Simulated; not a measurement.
**Geometry relaxation, with input and output: Al$_{12}$PH$_{3}$ (part 1 of 2)**

The run: geometry relaxation of Al$_{12}$PH$_{3}$ (slab, 16 atoms in the cell). Method and program: DFT PBE, scalar-relativistic, plane waves, PAW, no spin polarisation.

The structure derives from an entry of the Crystallography Open Database. The input holds or restrains some coordinates. Forces given for the steps count only the free coordinates. It belongs to a series of runs on one base structure; here: 1 PH3 a cell, donor, over a hollow Al-Al-Al site.

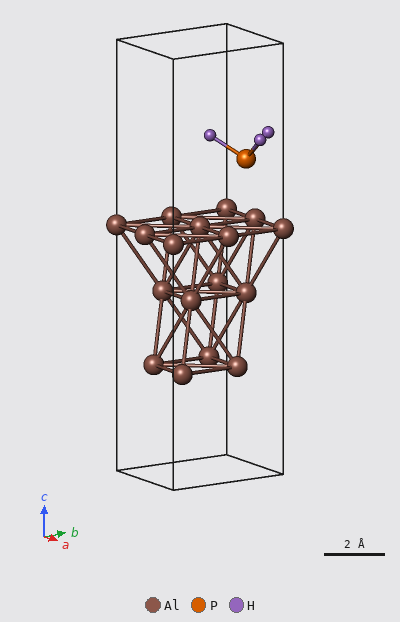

The starting structure (ball-and-stick view of the cell of the calculation, with the vacuum cut short, seen slightly off an axis). An atom can appear more than once, as a periodic image.

## Key numbers

| quantity | value |
| --- | --- |
| outcome | converged under the restraints of the input |
| electrons treated | 44 |
| free energy | −7250.8167 eV |
| work function, top face | 3.29 eV |
| work function, bottom face | 3.91 eV |
| Fermi energy | 0.317 eV |
| gap on the k-point mesh | none (metallic) |
| final volume | 663.04 Å³ |
| work function (upper face) | 3.29 eV |
| largest force (length of the vector) at the end, held atoms and coordinates included | 0.005 eV/Å |
| hardware | 2 threads of Arm Neoverse V1, 24 GiB of memory available, shared host |
| wall time | 72 s (CPU time 2.3 min) |
| peak memory | 0.73 GiB |

## Remarks

The program warns: the structure was made exactly symmetric.

## Input
```yaml
crystal:
  lattice:
    - [5.714302768, 0.0, 0.0]
    - [-2.857151384, 4.948731362, 0.0]
    - [0.0, 0.0, 23.4469086725]
  atoms:
    - { symbol: Al, position: [0.3333333333, 0.1666666667, 0.3411963646] }
    - { symbol: Al, position: [0.3333333333, 0.6666666667, 0.3411963646] }
    - { symbol: Al, position: [0.8333333333, 0.1666666667, 0.3411963646] }
    - { symbol: Al, position: [0.8333333333, 0.6666666667, 0.3411963646] }
    - { symbol: Al, position: [0.6666666667, 0.3333333333, 0.4396661336] }
    - { symbol: Al, position: [0.6666666667, 0.8333333333, 0.4396661336] }
    - { symbol: Al, position: [0.1666666667, 0.3333333333, 0.4396661336] }
    - { symbol: Al, position: [0.1666666667, 0.8333333333, 0.4396661336] }
    - { symbol: Al, position: [0.0, 0.5, 0.5380703476] }
    - { symbol: Al, position: [0.0, 0.0, 0.5380703476] }
    - { symbol: Al, position: [0.5, 0.5, 0.5380703476] }
    - { symbol: Al, position: [0.5, 0.0, 0.5380703476] }
    - { symbol: P, position: [0.6666666667, 0.8333333333, 0.6336053297] }
    - { symbol: H, position: [0.4593547025, 0.6125954152, 0.6669231547] }
    - { symbol: H, position: [0.887420129, 0.8467701579, 0.6669231547] }
    - { symbol: H, position: [0.6532447094, 1.0406622559, 0.6669231547] }
basis:
  ecutwfc: 420
kpoints:
  mp_grid: { grid: [4, 4, 1] }
hamiltonian:
  xc: pbe
scf:
  occupations: { method: gaussian, width: 0.1 }
output:
  forces: true
  eigenvalues: true
relax:
  adjacent_minimum: "off"
  f_tol: 0.04
  max_steps: 100
  constraints: [{ sites: [0, 1, 2, 3] }]
efield:
  axis: 3
  dipole_correction: true
  ramp_width: 0.04
```

Run as:
```bash
dft run input.yaml --threads 2 --pin off --max-ram 6144MiB --backend cpu --events-out ev --progress --plain --runs-dir out
```

## Output
```
Warning: the atoms were moved onto the symmetric positions of the space group found under crystal.symmetry.tolerance 1.0e-5 (fractional; no operation is sought that the atoms, as they stand in a round, miss by more than twice it, and no atom is moved by as much as it), and the run uses the moved positions. Before a round's move an operation carried an atom to 7.24e-5 Å from where it should land, the largest such distance. Atom 13 (counting from 0) moved farthest, by 4.03e-5 Å; the longest move in fractions of the cell, of whichever atom, is 0.98 of the tolerance, in 1 round. To run the atoms as typed, lower crystal.symmetry.tolerance until the operations that they miss are no longer found, or set crystal.symmetry.detect: false (a key that needs symmetry detection or time reversal refuses this as the deck is read). The positions used, in the order of the run's atom list: position: [0.33333455464166667, 0.16666840597708332, 0.3411963646]; position: [0.3333345546416666, 0.6666684059770833, 0.3411963646]; position: [0.8333345546416667, 0.16666840597708335, 0.3411963646]; position: [0.8333345546416666, 0.6666684059770833, 0.3411963646]; position: [0.666667887975, 0.33333507264375, 0.4396661336]; position: [0.666667887975, 0.83333507264375, 0.4396661336]; position: [0.16666788797499998, 0.33333507264375, 0.4396661336]; position: [0.166667887975, 0.8333350726437501, 0.4396661336]; position: [1.221308333362638e-6, 0.5000017393104167, 0.5380703476]; position: [1.2213083333256305e-6, 1.7393104166680874e-6, 0.5380703476]; position: [0.5000012213083334, 0.5000017393104167, 0.5380703476]; position: [0.5000012213083334, 1.7393104166680874e-6, 0.5380703476]; position: [0.666667887975, 0.83333507264375, 0.6336053297]; position: [0.45934871314166664, 0.61258765254375, 0.6669231547]; position: [0.887415308075, 0.8467633179104166, 0.6669231547]; position: [0.6532396427083333, 1.0406542474770835, 0.6669231547]; The lattice was moved too: crystal.lattice keeps the space group found at crystal.symmetry.tolerance 1.0e-5 only nearly: the operation that it misses by the most changes a squared length by the fraction 1.31e-12. The run uses the lattice that is a stretch of the typed one, with no rotation, onto the one that keeps every operation to a double's rounding (on a very oblique basis the stretch itself rounds by more); the deck's lattice vector that moved farthest moved by 2.16e-12 Å. To run the lattice as typed, set crystal.symmetry.detect: false, as for the atoms. crystal.lattice made exact, in Å and degrees: [[5.714302767997843, 0.0, 0.0], [-2.8571513839989215, 4.948731362001867, 0.0], [0.0, 0.0, 23.4469086725]]. Pasted over the deck's crystal.lattice, beside positions in fractional coordinates, it runs the same cell (given as lengths and angles, that cell in the form's own orientation, a rigid turn of the misfit's size from the one run here, for which a checkpoint.post_process_only pass over this run's state can be refused: where this run relaxes nothing, give such a pass this deck's own crystal.lattice, as typed; behind a relaxation, as crystal.lattice, the state's own cell, identity.cell in its checkpoint.json), and a matrix so pasted ends this notice, except on a very skew basis of the lattice, where the rounding of the pasted numbers themselves can read as a misfit: the cell is then moved again, and that move is told again. The lattice as run is in this notice's lattice.as_run_ang field (Run.prep()["deck_notices"] in Python, the deck_notice line of an events file, deck_notices of dft run --dry-run=json, or deck_notices in record.json in the deck's checkpoint.write directory).
Engine: dft, aarch64-unknown-linux-gnu
Pseudopotentials: kind: paw
Pseudopotential: Al, paw, valence charge 3, recommended cutoff 420 eV (normal), Al.paw
Pseudopotential: P, paw, valence charge 5, recommended cutoff 420 eV (normal), P.paw
Pseudopotential: H, paw, valence charge 1, recommended cutoff 420 eV (normal), H.paw
Functional definition: PBE
  parameter kappa = 0.804
  parameter beta = 0.06672455060314922
  exchange = pbe_x(kappa = kappa, mu = beta*pi^2/3)
  correlation = pbe_c(beta = beta)
Crystal: 16 atoms, lattice volume = 663.045 Å³
Basis set: ecut = 420 eV, 13003 PW (Γ), exchange–correlation on 80×80×320 points (8 copies of the dense FFT grid, shifted against one another)
Bands: 38, of which v1, the nominal top of the filled ones, is band 22 counted from 1 (21 counted from 0)
Symmetry: 3 space group operations
Space group: P3 (ITA 143), of the structure as read, at distance tolerance 8.7e-5 Å
k-points: 4 of 16 (time reversal used)
Non-local potential: Al, projectors of the file, l = 0: 2, l = 1: 2, l = 2: 1
Non-local potential: P, projectors of the file, l = 0: 2, l = 1: 2, l = 2: 2
Non-local potential: H, projectors of the file, l = 0: 2, l = 1: 1
PAW form: soft (Blöchl's): semilocal exchange-correlation on the pseudo side does not see the compensation charge
PAW one-centre angular grid: Al, 110 points (default); XC on 64 Gauss nodes
PAW one-centre angular grid: P, 110 points (default); XC on 64 Gauss nodes
PAW one-centre angular grid: H, 110 points (default); XC on 64 Gauss nodes
Initial density: superposition of atomic densities (neutral atoms: chi_scale 0, normalization atom), corrected by the library's trained network
Initial wavefunctions: pseudopotential atomic-orbital guess
Functional: x = pbe(κ = 0.804, μ = 0.2195149727645171), c = pbe(β = 0.06672455060314922)
SCF iter   1: F=—  HF=-7250.203462 eV  |F-HF|=—  |Δ(HF+E_count)|=         —  Δρ=2.09e-3  dr2=1.87e-1  ethr=1.77e-3  p=0.097 e·Å  D=2.64e-2 V/Å  ΔV_dip=-0.62 eV  dr2_dipole=1.89e-2  V_vac-E_F(+/−)=3.41/4.02 eV  ⟨swp⟩=17.0  Hψ=1264  notcnv=0  defer=2
efield: sawtooth ramp at fractional position 0.9841 (placed from the atoms, in the widest stretch of the axis that holds none; the zero of the levels goes with the place), width 0.0400; the density the first Hamiltonian is built on has a dipole p = 0.097 e·Å; the dipole correction subtracts the counter field D = 2.64e-2 V/Å, which shifts the + side's vacuum level by -0.62 eV against the − side's; the planar-averaged density in the ramp window peaks in size at 1.3e-5 e/Å³
preconditioner: auto → LDOS  [metal: Δε(μ)=0.088 eV  Ē_g=7.025 eV  σ=0.100 eV  W_gap=0.46  n_scr=66 (ndim 8)  ℏωp=9.6 eV  f_vac=0.523  D(μ)=8.08/eV (n_scr^D=40)  β→1.0]
SCF iter   2: F=—  HF=-7250.187779 eV  |F-HF|=—  |Δ(HF+E_count)|=   1.57e-2  Δρ=9.25e-4  dr2=1.18e-2  ethr=4.24e-4  p=0.110 e·Å  D=3.00e-2 V/Å  ΔV_dip=-0.70 eV  dr2_dipole=3.08e-3  V_vac-E_F(+/−)=3.37/4.08 eV  ⟨swp⟩=2.5  Hψ=284  notcnv=0  defer=23
SCF iter   3: F=—  HF=-7250.188699 eV  |F-HF|=—  |Δ(HF+E_count)|=   9.20e-4  Δρ=3.78e-4  dr2=4.99e-3  ethr=2.69e-5  p=0.105 e·Å  D=2.85e-2 V/Å  ΔV_dip=-0.67 eV  dr2_dipole=6.57e-4  V_vac-E_F(+/−)=3.40/4.06 eV  ⟨swp⟩=2.0  Hψ=218  notcnv=0  defer=23
SCF iter   4: F=—  HF=-7250.187908 eV  |F-HF|=—  |Δ(HF+E_count)|=   7.91e-4  Δρ=1.23e-4  dr2=5.40e-4  ethr=1.13e-5  p=0.101 e·Å  D=2.76e-2 V/Å  ΔV_dip=-0.65 eV  dr2_dipole=1.90e-4  V_vac-E_F(+/−)=3.40/4.05 eV  ⟨swp⟩=2.5  Hψ=208  notcnv=0  defer=23
iter 5 did not close the SCF: its close was put off for the readings that it lacked (scf_convergence_deferred on its scf_iter line)
SCF iter   5: F=-7250.187879 eV  HF=-7250.187887 eV  |F-HF|=8.43e-6  |Δ(HF+E_count)|=   2.09e-5  Δρ=4.29e-5  dr2=3.72e-5  ethr=1.23e-6  p=0.099 e·Å  D=2.70e-2 V/Å  ΔV_dip=-0.63 eV  dr2_dipole=3.90e-6  V_vac-E_F(+/−)=3.41/4.05 eV  ⟨swp⟩=2.5  Hψ=204  notcnv=0  defer=23
SCF iter   6: F=-7250.187884 eV  HF=-7250.187899 eV  |F-HF|=1.53e-5  |Δ(HF+E_count)|=   1.23e-5  Δρ=1.72e-5  dr2=1.36e-5  ethr=8.45e-8  p=0.098 e·Å  D=2.67e-2 V/Å  ΔV_dip=-0.63 eV  dr2_dipole=6.90e-6  V_vac-E_F(+/−)=3.41/4.04 eV  ⟨swp⟩=16.5  Hψ=1051  notcnv=0
SCF 1 converged in 6 iterations: F = -7250.187884 eV  dr2 = 1.36e-5
  greatest PAW one-centre occupation: 0.791 electrons in one spin orbital (limit 2), on the P atom at site 12 (counted from 0), in its partial waves of l = 0
relax step   1: F+E_penalty+E_count = -7250.18788407 eV  Δ(F+E_penalty+E_count) = +0.000e0 eV  max|allowed force component| = 1.285e0 eV/Å  Δτ_max = 0.0000 Å  (6 SCF iters, dr2 threshold 4.00e-5 eV, accepted)
Initial density: handed on by an earlier stage of this run
Initial wavefunctions: those handed on with the density
iter 1 solved again at ethr=8.08e-4 eV; its pass at ethr=3.10e-3 eV (dr2=3.55e-1 eV) is discarded
SCF iter   1: F=—  HF=-7250.483439 eV  |F-HF|=—  |Δ(HF+E_count)|=         —  Δρ=8.13e-3  dr2=3.58e-1  ethr=8.08e-4  p=0.098 e·Å  D=2.67e-2 V/Å  ΔV_dip=-0.63 eV  dr2_dipole=1.18e-2  V_vac-E_F(+/−)=3.42/4.04 eV  ⟨swp⟩=1.0  Hψ=711  notcnv=0  defer=31
efield: sawtooth ramp at fractional position 0.9841 (handed on by an earlier solve), width 0.0400; the density the first Hamiltonian is built on has a dipole p = 0.098 e·Å; the dipole correction subtracts the counter field D = 2.67e-2 V/Å, which shifts the + side's vacuum level by -0.63 eV against the − side's; the planar-averaged density in the ramp window peaks in size at 7.9e-7 e/Å³
preconditioner: auto → LDOS  [metal: Δε(μ)=0.137 eV  Ē_g=7.056 eV  σ=0.100 eV  W_gap=0.48  n_scr=66 (ndim 8)  ℏωp=9.6 eV  f_vac=0.517  D(μ)=5.45/eV (n_scr^D=8)  β→1.0]
SCF iter   2: F=—  HF=-7250.435190 eV  |F-HF|=—  |Δ(HF+E_count)|=   4.82e-2  Δρ=1.53e-3  dr2=4.37e-2  ethr=8.08e-4  p=0.096 e·Å  D=2.63e-2 V/Å  ΔV_dip=-0.62 eV  dr2_dipole=1.99e-3  V_vac-E_F(+/−)=3.46/4.07 eV  ⟨swp⟩=2.0  Hψ=237  notcnv=0  defer=31
SCF iter   3: F=—  HF=-7250.427301 eV  |F-HF|=—  |Δ(HF+E_count)|=   7.89e-3  Δρ=4.85e-4  dr2=3.46e-3  ethr=9.94e-5  p=0.109 e·Å  D=2.97e-2 V/Å  ΔV_dip=-0.70 eV  dr2_dipole=6.59e-4  V_vac-E_F(+/−)=3.38/4.08 eV  ⟨swp⟩=2.0  Hψ=242  notcnv=0  defer=33
SCF iter   4: F=—  HF=-7250.426870 eV  |F-HF|=—  |Δ(HF+E_count)|=   4.31e-4  Δρ=1.50e-4  dr2=6.89e-4  ethr=7.87e-6  p=0.107 e·Å  D=2.91e-2 V/Å  ΔV_dip=-0.68 eV  dr2_dipole=9.12e-6  V_vac-E_F(+/−)=3.39/4.07 eV  ⟨swp⟩=2.0  Hψ=237  notcnv=0  defer=33
SCF iter   5: F=-7250.426713 eV  HF=-7250.426787 eV  |F-HF|=7.39e-5  |Δ(HF+E_count)|=   8.28e-5  Δρ=5.48e-5  dr2=8.96e-5  ethr=2.27e-7  p=0.105 e·Å  D=2.88e-2 V/Å  ΔV_dip=-0.67 eV  dr2_dipole=6.57e-6  V_vac-E_F(+/−)=3.40/4.07 eV  ⟨swp⟩=17.0  Hψ=1094  notcnv=0
SCF 2 converged in 5 iterations: F = -7250.426713 eV  dr2 = 8.96e-5
  greatest PAW one-centre occupation: 0.796 electrons in one spin orbital (limit 2), on the P atom at site 12 (counted from 0), in its partial waves of l = 0
relax step   2: F+E_penalty+E_count = -7250.42671307 eV  Δ(F+E_penalty+E_count) = -2.388e-1 eV  max|allowed force component| = 7.759e-1 eV/Å  Δτ_max = 0.1947 Å  (5 SCF iters, dr2 threshold 1.00e-4 eV, accepted)
[... from here on the SCF iterations and repeated set-up lines of each step are left out, up to the last step ...]
SCF 3 converged in 5 iterations: F = -7250.568346 eV  dr2 = 1.49e-5
relax step   3: F+E_penalty+E_count = -7250.56834563 eV  Δ(F+E_penalty+E_count) = -1.416e-1 eV  max|allowed force component| = 1.489e-1 eV/Å  Δτ_max = 0.1994 Å  (5 SCF iters, dr2 threshold 3.76e-5 eV, accepted)
SCF 4 converged in 8 iterations: F = -7250.670863 eV  dr2 = 8.40e-9
relax step   4: F+E_penalty+E_count = -7250.67086317 eV  Δ(F+E_penalty+E_count) = -1.025e-1 eV  max|allowed force component| = 1.510e-1 eV/Å  Δτ_max = 0.1950 Å  (8 SCF iters, accepted)
SCF 5 converged in 8 iterations: F = -7250.738305 eV  dr2 = 1.08e-8
relax step   5: F+E_penalty+E_count = -7250.73830504 eV  Δ(F+E_penalty+E_count) = -6.744e-2 eV  max|allowed force component| = 9.412e-2 eV/Å  Δτ_max = 0.1936 Å  (8 SCF iters, accepted)
SCF 6 converged in 6 iterations: F = -7250.780233 eV  dr2 = 1.02e-6
relax step   6: F+E_penalty+E_count = -7250.78023269 eV  Δ(F+E_penalty+E_count) = -4.193e-2 eV  max|allowed force component| = 1.079e-1 eV/Å  Δτ_max = 0.1945 Å  (6 SCF iters, dr2 threshold 3.44e-6 eV, accepted)
SCF 7 converged in 8 iterations: F = -7250.804259 eV  dr2 = 3.64e-8
relax step   7: F+E_penalty+E_count = -7250.80425895 eV  Δ(F+E_penalty+E_count) = -2.403e-2 eV  max|allowed force component| = 7.214e-2 eV/Å  Δτ_max = 0.2000 Å  (8 SCF iters, dr2 threshold 4.53e-6 eV, accepted)
SCF 8 converged in 8 iterations: F = -7250.809985 eV  dr2 = 6.98e-9
relax step   8: F+E_penalty+E_count = -7250.80998504 eV  Δ(F+E_penalty+E_count) = -5.726e-3 eV  max|allowed force component| = 2.497e-2 eV/Å  Δτ_max = 0.1189 Å  (8 SCF iters, dr2 threshold 2.33e-6 eV, accepted)
SCF 9 converged in 3 iterations: F = -7250.809985 eV  dr2 = 1.20e-8
relax step   9: F+E_penalty+E_count = -7250.80998503 eV  Δ(F+E_penalty+E_count) = +5.663e-9 eV  max|allowed force component| = 2.498e-2 eV/Å  Δτ_max = 0.0000 Å  (3 SCF iters, accepted)
SCF 10 converged in 8 iterations: F = -7250.813627 eV  dr2 = 1.60e-8
relax step  10: F+E_penalty+E_count = -7250.81362733 eV  Δ(F+E_penalty+E_count) = -3.642e-3 eV  max|allowed force component| = 1.893e-1 eV/Å  Δτ_max = 0.1959 Å  (8 SCF iters, accepted)
SCF 11 converged in 5 iterations: F = -7250.815898 eV  dr2 = 2.43e-6
relax step  11: F+E_penalty+E_count = -7250.81589830 eV  Δ(F+E_penalty+E_count) = -2.271e-3 eV  max|allowed force component| = 1.150e-1 eV/Å  Δτ_max = 0.0636 Å  (5 SCF iters, dr2 threshold 3.58e-5 eV, accepted)
SCF 12 converged in 5 iterations: F = -7250.816494 eV  dr2 = 3.46e-7
relax step  12: F+E_penalty+E_count = -7250.81649430 eV  Δ(F+E_penalty+E_count) = -5.960e-4 eV  max|allowed force component| = 2.366e-2 eV/Å  Δτ_max = 0.0276 Å  (5 SCF iters, dr2 threshold 4.88e-6 eV, accepted)
SCF 13 converged in 3 iterations: F = -7250.816494 eV  dr2 = 6.67e-9
relax step  13: F+E_penalty+E_count = -7250.81649447 eV  Δ(F+E_penalty+E_count) = -1.668e-7 eV  max|allowed force component| = 2.339e-2 eV/Å  Δτ_max = 0.0000 Å  (3 SCF iters, accepted)
SCF iter   1: F=—  HF=-7250.819405 eV  |F-HF|=—  |Δ(HF+E_count)|=         —  Δρ=1.90e-3  dr2=1.41e-2  ethr=3.34e-4  p=0.097 e·Å  D=2.65e-2 V/Å  ΔV_dip=-0.62 eV  dr2_dipole=1.18e-4  V_vac-E_F(+/−)=3.29/3.91 eV  ⟨swp⟩=2.2  Hψ=337  notcnv=0  defer=31
efield: sawtooth ramp at fractional position 0.9841 (handed on by an earlier solve), width 0.0400; the density the first Hamiltonian is built on has a dipole p = 0.097 e·Å; the dipole correction subtracts the counter field D = 2.65e-2 V/Å, which shifts the + side's vacuum level by -0.62 eV against the − side's; the planar-averaged density in the ramp window peaks in size at 1.9e-6 e/Å³
preconditioner: auto → LDOS  [insulator: Δε(μ)=0.233 eV  Ē_g=6.969 eV  σ=0.100 eV  W_gap=0.66  n_scr=66 (ndim 8)  ℏωp=9.6 eV  f_vac=0.488  D(μ)=3.90/eV (n_scr^D=6)  ε∞_Penn≈2.9  β→1.0]
SCF iter   2: F=—  HF=-7250.819684 eV  |F-HF|=—  |Δ(HF+E_count)|=   2.79e-4  Δρ=7.75e-4  dr2=8.78e-3  ethr=3.20e-5  p=0.078 e·Å  D=2.12e-2 V/Å  ΔV_dip=-0.50 eV  dr2_dipole=2.82e-4  V_vac-E_F(+/−)=3.41/3.91 eV  ⟨swp⟩=2.5  Hψ=250  notcnv=0  defer=32
SCF iter   3: F=—  HF=-7250.817107 eV  |F-HF|=—  |Δ(HF+E_count)|=   2.58e-3  Δρ=2.74e-4  dr2=8.84e-4  ethr=2.00e-5  p=0.101 e·Å  D=2.76e-2 V/Å  ΔV_dip=-0.65 eV  dr2_dipole=3.19e-5  V_vac-E_F(+/−)=3.26/3.91 eV  ⟨swp⟩=2.2  Hψ=190  notcnv=0  defer=32
SCF iter   4: F=—  HF=-7250.816840 eV  |F-HF|=—  |Δ(HF+E_count)|=   2.68e-4  Δρ=4.67e-5  dr2=2.12e-5  ethr=2.01e-6  p=0.097 e·Å  D=2.65e-2 V/Å  ΔV_dip=-0.62 eV  dr2_dipole=8.06e-7  V_vac-E_F(+/−)=3.29/3.91 eV  ⟨swp⟩=2.0  Hψ=183  notcnv=0  defer=32
SCF iter   5: F=—  HF=-7250.816725 eV  |F-HF|=—  |Δ(HF+E_count)|=   1.15e-4  Δρ=1.01e-5  dr2=1.03e-6  ethr=4.83e-8  p=0.096 e·Å  D=2.63e-2 V/Å  ΔV_dip=-0.62 eV  dr2_dipole=1.80e-10  V_vac-E_F(+/−)=3.29/3.91 eV  ⟨swp⟩=2.8  Hψ=214  notcnv=0  defer=32
iter 6 did not close the SCF: its close was put off until two iterations running show no level that it waits for move by more than its bar (scf_convergence_deferred on its scf_iter line)
SCF iter   6: F=-7250.816725 eV  HF=-7250.816725 eV  |F-HF|=1.94e-8  |Δ(HF+E_count)|=   3.35e-7  Δρ=2.49e-6  dr2=6.30e-8  ethr=2.27e-10  p=0.096 e·Å  D=2.63e-2 V/Å  ΔV_dip=-0.62 eV  dr2_dipole=3.86e-11  V_vac-E_F(+/−)=3.29/3.91 eV  ⟨swp⟩=17.0  Hψ=1053  notcnv=0
iter 7 did not close the SCF: its close was put off until two iterations running show no level that it waits for move by more than its bar (scf_convergence_deferred on its scf_iter line)
SCF iter   7: F=-7250.816725 eV  HF=-7250.816725 eV  |F-HF|=1.12e-9  |Δ(HF+E_count)|=  9.89e-10  Δρ=7.17e-7  dr2=4.97e-9  ethr=1.43e-10  p=0.096 e·Å  D=2.63e-2 V/Å  ΔV_dip=-0.62 eV  dr2_dipole=1.23e-10  V_vac-E_F(+/−)=3.29/3.91 eV  ⟨swp⟩=5.0  Hψ=601  notcnv=0
SCF iter   8: F=-7250.816725 eV  HF=-7250.816725 eV  |F-HF|=1.35e-10  |Δ(HF+E_count)|=  6.98e-10  Δρ=2.22e-7  dr2=6.13e-10  ethr=1.13e-11  p=0.096 e·Å  D=2.63e-2 V/Å  ΔV_dip=-0.62 eV  dr2_dipole=8.83e-13  V_vac-E_F(+/−)=3.29/3.91 eV  ⟨swp⟩=2.8  Hψ=408  notcnv=0
SCF 14 converged in 8 iterations: F = -7250.816725 eV  dr2 = 6.13e-10
relax step  14: F+E_penalty+E_count = -7250.81672504 eV  Δ(F+E_penalty+E_count) = -2.306e-4 eV  max|allowed force component| = 1.191e-3 eV/Å  Δτ_max = 0.0442 Å  (8 SCF iters, accepted)
```

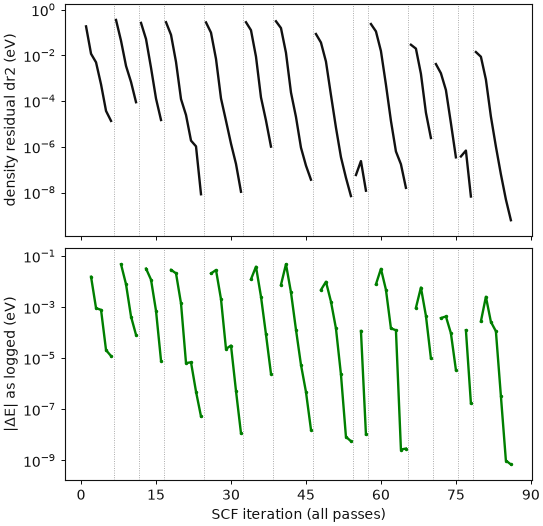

Convergence of the self-consistent field: density residual dr2 and size of the energy change against the SCF iteration. The dotted lines part the SCF passes of the relaxation: geometry steps, rejected trials and re-solves on a re-selected basis. The 14 passes take 3 to 8 iterations each, 86 in all.
